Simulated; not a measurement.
NaScSe2 (R-3m): least direct gap against volume

The cell of NaScSe2 (R-3m) is scaled evenly and the response computed anew at each volume, on one mesh. The atoms keep their fractional positions.

The structure is trigonal, space group R-3m (No. 166). Conventional cell: a = 3.919 Å, b = 3.919 Å, c = 20.708 Å, α = 90.00°, β = 90.00°, γ = 120.00°. Se on site c has 3 Sc at 2.72 Å and 3 Na at 2.98 Å as nearest neighbours. Sc on site b has 6 Se at 2.72 Å as nearest neighbours. Na on site a is surrounded by 6 Se at 2.98 Å.

Method: PBEsol, independent particles, k-mesh 8×8×8 with interpolation inside its cells, Gaussian parameter 0.1 eV.

Launch of the response step: `dft run input.yaml --threads 4 --pin off --max-ram 8192MiB --backend cpu --events-out ev --progress --plain --runs-dir out`. The series took 13.8 min in all, on 4 threads of Intel(R) Xeon(R) Processor @ 2.50GHz (Skylake/Cascade Lake), with other jobs on the host.

```
V/V₀  V (Å³, primitive cell)  least direct gap (eV)
0.94                   86.31                 1.8996
0.96                   88.14                      ?
0.98                   89.98                 1.8998
1.00                   91.82                 1.8965
1.02                   93.65                 1.8913
1.04                   95.49                 1.8844
1.06                   97.33                 1.8759
```

For small changes the quantity should be close to linear in ln V.

Working, on the rows shown:

| x = ln(V/V₀) | y = least direct gap |
| --- | --- |
| -0.0618754 | 1.8996 |
| -0.0202027 | 1.8998 |
| 0 | 1.8965 |
| 0.0198026 | 1.8913 |
| 0.0392207 | 1.8844 |
| 0.0582689 | 1.8759 |

Means: x̄ = 0.005869, ȳ = 1.8913. Σ(x − x̄)(y − ȳ) = -0.001851, Σ(x − x̄)² = 0.009356. Slope = -0.001851 / 0.009356 = -0.1979; intercept = ȳ − slope · x̄ = 1.8924. The line misses the rows shown by up to 0.0051 eV, in a bent pattern, so a parabola y = c₀ + c₁x + c₂x² is fitted. The sums Σx = 0.035214138, Σx² = 0.009562389, Σx³ = 2.0795965e-05, Σx⁴ = 2.8872363e-05, Σy = 11.3475, Σxy = 0.064747245 and Σx²y = 0.018057692 in the three normal equations give c₀ = 1.8965, c₁ = -0.2075, c₂ = -2.531; the parabola misses the rows by at most 0.00014 eV.

Q: Fill in the last column of the withheld row.

A: At x = -0.040822 the parabola gives y = 1.9008 eV. The run gave 1.9009 eV, so the interpolation is off by 0.00015 eV, 0.6 % of the range in the table.

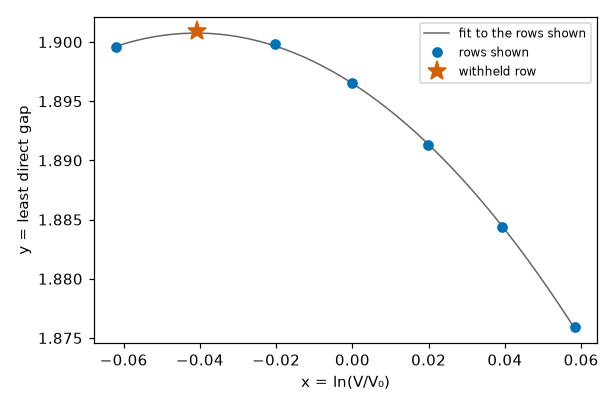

Between the rows on either side of x = 0 the slope is (1.8913 − 1.8998) / (0.019803 − (-0.020203)) = -0.2125. That is a volume deformation potential of -0.2 eV: the least direct gap on this mesh widens by 2 meV for each per cent of compression. PBEsol gaps are as a rule too small. Spin-orbit coupling is left out.

[Logs are printed without paths, hosts, clocks, repeated set-up lines and the standing remarks that a program may print on its own settings, such as how far it seeks lower states.]
